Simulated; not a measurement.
# λ, α²F and ρ(T) of TiCo (Pm-3m), part 2 of 5

The plan: relax TiCo (Pm-3m), check its phonons, and, if the lattice is stable, compute its Eliashberg function and ρ(T).

DFT PBE, scalar-relativistic, plane waves, PAW; PAW set soft_1.

So far. Step 2 (Relaxing cell and atoms): The largest force is now zero by symmetry and the largest stress component 0.0047 GPa, small enough for phonons. The relaxed cell has a = 2.985 Å (conventional setting).

**3. Lattice stability: q 2×2×2, k 6×6×6**

Couplings are defined for a stable lattice alone, so phonons come first.

The input, input.yaml:

```yaml
crystal:
  lattice:
    - [2.9853474129, 0.0, 0.0]
    - [0.0, 2.9853474129, 0.0]
    - [0.0, 0.0, 2.9853474129]
  atoms:
    - { symbol: Ti, position: [0.0, 0.0, 0.0] }
    - { symbol: Co, position: [0.5, 0.5, 0.5], spin: 1.09 }
kpoints:
  mp_grid: { grid: [6, 6, 6] }
hamiltonian:
  xc: pbe
  pseudopotentials: { kind: paw, paw: { folder: soft_1 } }
scf:
  occupations: { method: gaussian, width: 0.15 }
output:
  eigenvalues: true
  populations: true
magnetization:
  spin_polarized: true
phonons:
  method: dfpt
  qmesh: [2, 2, 2]
  temperatures: { t_max: 1000, t_step: 50 }
  qpath:
    path:
      - [[0.0, 0.0, 0.0], [0.0, 0.5, 0.0], [0.5, 0.5, 0.0], [0.0, 0.0, 0.0], [0.5, 0.5, 0.5], [0.0, 0.5, 0.0]]
      - [[0.5, 0.5, 0.5], [0.5, 0.5, 0.0]]
    npoints: 10
```

Run with:

```console
dft run input.yaml --threads 4 --pin off --max-ram 20480MiB --backend cpu --events-out ev --progress --plain --runs-dir out
```

Numbers of over 12 decimals in the logs are rounded to 6 here.

The log of the run:

```text
[...]
Crystal: 2 atoms, lattice volume = 26.606 Å³
Basis set: ecut = 420 eV, 485 PW (Γ), exchange–correlation on 40×40×40 points (8 copies of the dense FFT grid, shifted against one another)
Bands: 20, of which v1, the nominal top of the filled ones, is band 15 counted from 1 (14 counted from 0)
Symmetry: 48 space group operations
[...]
k-points: 20 of 216
[...]
Starting moments: Σ|m| = 1.09 μB on 1 of 2 sites
[...]
SCF 1 converged in 17 iterations: F = -7626.627218 eV  dr2 = 2.90e-9
[...]
a single point of the input's cell can leave the moments in the input for a lower state (scf.lower_state_search): this run first made a single point of its cell. This run's own SCFs start from the density of the state that the single point found, with the moments in the input. The single point stayed on the moments in the input.
[...]
Stability of the state it starts from, as read at its close in the collinear treatment: not read negative (Ritz values of 1 − χ₀K, real part plus size of imaginary part, from 0.22 to 0.23, by its mixing steps under the symmetry group of the SCF that read it); its run was given moments
[...]
SCF iter   5: F=-7626.627218 eV  HF=-7626.627218 eV  |F-HF|=8.19e-12  |Δ(HF+E_count)|=  9.09e-13  Δρ=8.63e-8 (↑8.63e-8 ↓7.48e-8)  dr2=6.37e-12  dr2_m=4.53e-14  M=0.441 μB ∫|m|=0.736 μB  ethr=1.00e-12  ⟨swp⟩=3.2  Hψ=2949  notcnv=0
SCF 2 converged in 5 iterations: F = -7626.627218 eV  dr2 = 6.37e-12
[...]
SCF iter   4: F=-7626.627218 eV  HF=-7626.627218 eV  |F-HF|=2.73e-12  |Δ(HF+E_count)|=  1.09e-11  Δρ=4.06e-8 (↑3.98e-8 ↓4.06e-8)  dr2=1.92e-12  dr2_m=6.63e-14  M=0.441 μB ∫|m|=0.736 μB  ethr=1.00e-12  ⟨swp⟩=1.4  Hψ=1875  notcnv=0
SCF 3 converged in 4 iterations: F = -7626.627218 eV  dr2 = 1.92e-12
phonons: the bands overlap, so this run is a metal and interpolates without the dipole-dipole term. If the crystal is really an insulator or semiconductor, its LO-TO splitting is missing
NSCF: frozen V_eff on 20 k-points
[...]
DFPT response loops at q = (0, 0, 0) (fractional): preconditioner auto → Kerker (q_TF=auto, 2.768 Å⁻¹) (partly filled bands, converged f_vac=0.000); β = 1.00, the filter's whole step (`scf.mixing.beta` (0.30) is not read by the response loops under this deck's `scf.mixing.preconditioner`; to damp them name `kerker` or `kerker_dos`, under which they read `scf.mixing.beta`, and type it under 1.00, their step now; both keys bind the ground state too); Broyden in place of MSR1
[...]
SCF converged after 5 iterations
Magnetization: 0.4412 μB (14.7206 up, 14.2794 down)
Absolute magnetization: 0.7362 μB (∫|ρ↑−ρ↓|, with the PAW one-centre terms)
[...]
Per-site moments (μB) at R_I (Å): [(-0.078026, 1.066472), (0.586871, 1.066472)]
Free energy (F): -7626.627218 eV
[...]
Internal energy: -7626.599335 eV  (E = F + TS)
E sigma→0 (E₀):  -7626.613276 eV
Entropy (-TS):   -0.027883 eV (-13.942 meV/atom)
Fermi energy:    16.627802 eV
[...]
--- Band table (eV; the first three rows and the last of 40) ---
  k-point 0 ↑: bands = [... 11 lower, 14.9136, 14.9136, 14.9136, 17.2150, 17.2150, 19.3020, 19.3020, 19.3020, ... 1 higher]
  k-point 1 ↑: bands = [... 11 lower, 14.8783, 14.8783, 15.0019, 16.9644, 17.2879, 18.6636, 18.6636, 19.1936, ... 1 higher]
  k-point 2 ↑: bands = [... 11 lower, 14.8273, 14.8273, 15.1938, 16.3350, 16.9998, 17.6789, 17.6789, 18.9613, ... 1 higher]
  k-point 19 ↓: bands = [... 11 lower, 14.4569, 14.4569, 14.4569, 16.4435, 16.4435, 19.6817, 19.6817, 23.7189, ... 1 higher]
--- Phonons (Γ-DFPT): 2 representative perturbations + reference (Σ response iterations 6) ---
  ASR residual: 3.955e-5 → 0.000e0 eV/Å²; symmetrization residual: 1.516e-6 eV/Å²
  ASR residual per site (eV/Å²): 3.34e-5 3.96e-5
  Γ frequencies (cm⁻¹): 0.00 0.00 0.00 216.74 216.74 216.74
--- Phonons (arbitrary-q DFPT): 4 irreducible q on the 2×2×2 mesh ---
  q = [0.0000, 0.0000, 0.0000] (star 1, of the zone-centre solve; hermiticity 6.65e-7, symmetrization 1.91e-12): -0.00 -0.00 0.00 216.74 216.74 216.74
  q = [0.0000, 0.0000, -0.5000] (star 3, 4 solved perturbations in 208 linear systems a pass and spin channel, the states on 64 of 216 k-point pairs; hermiticity 1.64e-10, symmetrization 6.23e-11): -186.65 143.63 143.63 159.92 159.92 175.42
[...]
sum rule: each row above includes the acoustic sum rule's correction from the zone centre's row sums; it moved no ω² by more than (0.44 cm⁻¹)²
  mesh force constants: q→R imaginary residual 1.43e-17; ASR residual 3.955e-5 → 0.000e0 eV/Å²; symmetrization residual 3.553e-15 eV/Å²
  interpolated dispersion: 62 rows × 6 modes
  density of states and harmonic sums: on the 22×22×22 q-mesh, interpolated from the force constants of a 2×2×2 supercell (no non-analytic term)
  largest difference from the sums on the solved wave vectors: F 9.96e-2 eV, S 1.38e-4 and C_V 4.19e-5 eV/K
  zero-point energy: 0.058323 eV/cell   skipped modes (ω ≤ 0): 119, of them read as no rigid motion or as one in doubt: 116 (2.971e-1 modes/cell left out, lowest -186.65 cm⁻¹)   left out of the sums: 4.96e-2 of the cell's modes: C_V's classical limit lies that fraction below 3 k_B per atom; for a crystal, a wire or a layer, F and S can be off by more, and a phonons.interpolated_qmesh denser along its periods is the remedy for the sampling
--- Löwdin populations: 2 sites ---
  site symbol       q [e]    m [muB]
     0     Ti     11.8394    -0.1201
     1     Co     16.8038     0.5914
  spilling = 0.012304 (of n_electrons = 29.000000)
```

The job ended after 16 s (4 threads of Arm Neoverse V2, shared host; peak memory 0.72 GiB; 55 s of CPU time).

The column dr2 measures how far the density is from self-consistency, as an energy; F and HF (Harris–Foulkes) agree once it is small.

Numbers from this step:

| Quantity | Value |
| --- | --- |
| magnetization | 0.4412 μB |
| absolute magnetization | 0.7362 μB |
| site moments | -0.07803, 0.5869 μB |
| share of imaginary modes in the plain interpolation between solved wavevectors | 0.0457 |
| highest frequency, solved or plainly interpolated | 273.7 cm⁻¹ |

Solved on the 2×2×2 mesh alone; all other wavevectors are interpolated. Phonon branches along the path, in cm⁻¹:

```csv
point,branch 1,branch 2,branch 3,branch 4,branch 5,branch 6
Γ,0,0,0,217,217,217
X,-187,144,144,160,160,175
M,124,124,128,161,269,269
Γ,0,0,0,217,217,217
R,141,141,141,274,274,274
X,-187,144,144,160,160,175
jump to R,141,141,141,274,274,274
M,124,124,128,161,269,269
```

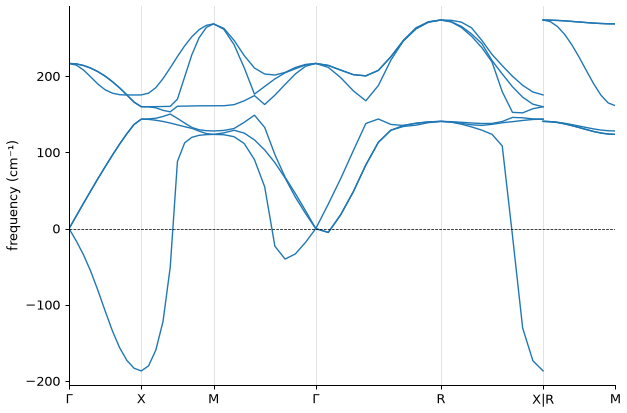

Phonon branches along the path.

Lowest modes at the softest wavevector of the mesh. Modes at q = (0.000, 0.500, 0.000), with each element's share of the kinetic energy (negative means imaginary):

```csv
mode,frequency (cm⁻¹),Ti %,Co %
1,-186.7,100,0
2,143.6,0,100
3,143.6,0,100
4,159.9,100,0
5,159.9,100,0
6,175.4,0,100
```

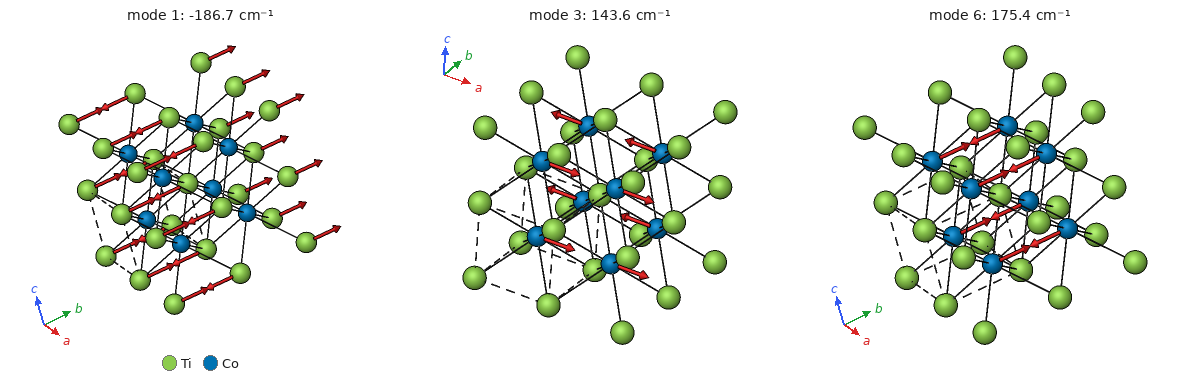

Displacement patterns of modes 1, 3 and 6 at q = (0.000, 0.500, 0.000); arrows are exaggerated. 2×2×2 cells are drawn. Some periodic images of atoms are drawn too.

Among the solved wavevectors the lowest mode, translations apart, is -187 cm⁻¹, imaginary.

**4. Phonons by linear response: q 2×2×2, k 8×8×8**

An imaginary mode on so few k-points may come from the sampling, so the phonons are repeated with another k mesh.

input.yaml, as its differences from that of step 3:

```diff
@@ -9,3 +9,3 @@
 kpoints:
-  mp_grid: { grid: [6, 6, 6] }
+  mp_grid: { grid: [8, 8, 8] }
 hamiltonian:
```

The log of the run:

```text
[...]
Crystal: 2 atoms, lattice volume = 26.606 Å³
Basis set: ecut = 420 eV, 485 PW (Γ), exchange–correlation on 40×40×40 points (8 copies of the dense FFT grid, shifted against one another)
Bands: 20, of which v1, the nominal top of the filled ones, is band 15 counted from 1 (14 counted from 0)
Symmetry: 48 space group operations
[...]
k-points: 35 of 512
[...]
Starting moments: Σ|m| = 1.09 μB on 1 of 2 sites
[...]
SCF 1 converged in 13 iterations: F = -7626.630215 eV  dr2 = 1.77e-8
[...]
SCF iter  10: F=-7626.630215 eV  HF=-7626.630215 eV  |F-HF|=0.00e0  |Δ(HF+E_count)|=  3.64e-12  Δρ=1.21e-8 (↑1.21e-8 ↓1.15e-8)  dr2=7.92e-14  dr2_m=5.13e-15  M=0.905 μB ∫|m|=1.136 μB  ethr=1.00e-12  ⟨swp⟩=3.7  Hψ=5090  notcnv=0
SCF 2 converged in 10 iterations: F = -7626.630215 eV  dr2 = 7.92e-14
[...]
SCF iter   5: F=-7626.630215 eV  HF=-7626.630215 eV  |F-HF|=9.09e-13  |Δ(HF+E_count)|=  1.82e-12  Δρ=6.73e-8 (↑5.45e-8 ↓6.73e-8)  dr2=3.68e-12  dr2_m=1.13e-14  M=0.905 μB ∫|m|=1.136 μB  ethr=1.00e-12  ⟨swp⟩=1.6  Hψ=1882  notcnv=0
SCF 3 converged in 5 iterations: F = -7626.630215 eV  dr2 = 3.68e-12
[...]
SCF converged after 10 iterations
Magnetization: 0.9053 μB (14.9527 up, 14.0473 down)
Absolute magnetization: 1.1396 μB (∫|ρ↑−ρ↓|, with the PAW one-centre terms)
[...]
Per-site moments (μB) at R_I (Å): [(-0.037077, 1.066472), (1.014346, 1.066472)]
Free energy (F): -7626.630215 eV
[...]
Internal energy: -7626.609917 eV  (E = F + TS)
E sigma→0 (E₀):  -7626.620066 eV
Entropy (-TS):   -0.020298 eV (-10.149 meV/atom)
Fermi energy:    16.556559 eV
[...]
--- Band table (eV; the first three rows and the last of 70) ---
  k-point 0 ↑: bands = [... 11 lower, 14.6976, 14.6976, 14.6976, 17.0788, 17.0788, 19.2935, 19.2935, 19.2935, ... 1 higher]
  k-point 1 ↑: bands = [... 11 lower, 14.6753, 14.6753, 14.7454, 16.9485, 17.1253, 18.9041, 18.9041, 19.2344, ... 1 higher]
  k-point 2 ↑: bands = [... 11 lower, 14.6286, 14.6286, 14.8662, 16.5936, 17.0931, 18.1397, 18.1397, 19.0860, ... 1 higher]
  k-point 34 ↓: bands = [... 11 lower, 14.4937, 14.4937, 14.4937, 16.7001, 16.7001, 19.7529, 19.7529, 23.7562, ... 1 higher]
[...]
ASR residual: 7.687e-6 → 0.000e0 eV/Å²; symmetrization residual: 1.803e-6 eV/Å²
  ASR residual per site (eV/Å²): 7.69e-6 5.76e-6
  Γ frequencies (cm⁻¹): 0.00 0.00 0.00 225.50 225.50 225.50
--- Phonons (arbitrary-q DFPT): 4 irreducible q on the 2×2×2 mesh ---
[...]
q = [-0.5000, -0.5000, -0.5000] (star 1, 2 solved perturbations on 75 of 512 k-point pairs; hermiticity 5.33e-13, symmetrization 7.54e-13): 177.51 177.51 177.51 268.17 268.17 268.17
[...]
interpolated dispersion: 62 rows × 6 modes
[...]
zero-point energy: 0.071844 eV/cell   skipped modes (ω ≤ 0): 3   left out of the sums: 4.70e-5 of the cell's modes: C_V's classical limit lies that fraction below 3 k_B per atom; for a crystal, a wire or a layer, F and S can be off by more, and a phonons.interpolated_qmesh denser along its periods is the remedy for the sampling
--- Löwdin populations: 2 sites ---
  site symbol       q [e]    m [muB]
     0     Ti     11.8649    -0.0567
     1     Co     16.7710     1.0057
  spilling = 0.012553 (of n_electrons = 29.000000)
```

Run time: 25 s. Hardware: 4 threads; peak memory 0.73 GiB.

This step gave:

- magnetization: 0.9053 μB
- absolute magnetization: 1.140 μB
- site moments: -0.03708, 1.014 μB
- zero point energy: 0.07184 eV/cell
- share of imaginary modes in the plain interpolation between solved wavevectors: 0
- highest frequency, solved or plainly interpolated: 326.4 cm⁻¹
- Debye temperature (second moment): 374 K

Solved on the 2×2×2 mesh alone; all other wavevectors are interpolated. The phonon branches at the labelled points (cm⁻¹):

| point | branch 1 | branch 2 | branch 3 | branch 4 | branch 5 | branch 6 |
| --- | --- | --- | --- | --- | --- | --- |
| Γ | 0 | 0 | 0 | 226 | 226 | 226 |
| X | 156 | 156 | 166 | 166 | 188 | 326 |
| M | 142 | 142 | 159 | 161 | 279 | 279 |
| Γ | 0 | 0 | 0 | 226 | 226 | 226 |
| R | 178 | 178 | 178 | 268 | 268 | 268 |
| X | 156 | 156 | 166 | 166 | 188 | 326 |
| jump to R | 178 | 178 | 178 | 268 | 268 | 268 |
| M | 142 | 142 | 159 | 161 | 279 | 279 |

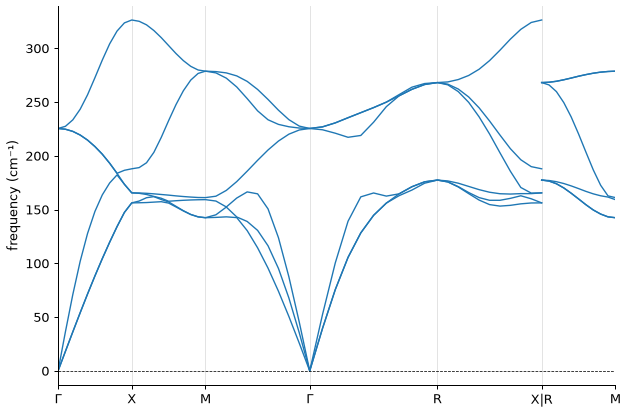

Phonon branches along the path.

Lowest modes at the softest wavevector of the mesh. The modes at q = (0.500, 0.000, 0.500) (shares of kinetic energy by element, %):

```csv
mode,frequency (cm⁻¹),Ti %,Co %
1,142.5,9,91
2,142.5,9,91
3,159.3,100,0
4,161.2,0,100
5,278.8,91,9
6,278.8,91,9
```

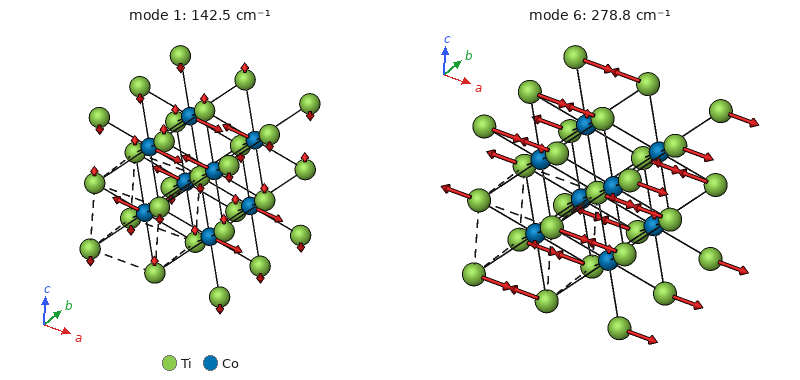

Displacement patterns of modes 1 and 6 at q = (0.500, 0.000, 0.500); arrows are exaggerated. 2×2×2 cells are drawn. Some periodic images of atoms are drawn too.

Among the solved wavevectors the lowest mode, translations apart, is 142 cm⁻¹, so these are real on this k mesh.

(Part 2 of 5 ends here.)

[Logs are printed without paths, hosts, clocks, repeated set-up lines and the standing remarks that a program may print on its own settings, such as how far it seeks lower states.]

[Hosts, paths, dates, database ids (printed as entryN), source tags and the programs' standing remarks are cut or masked in the printed files.]
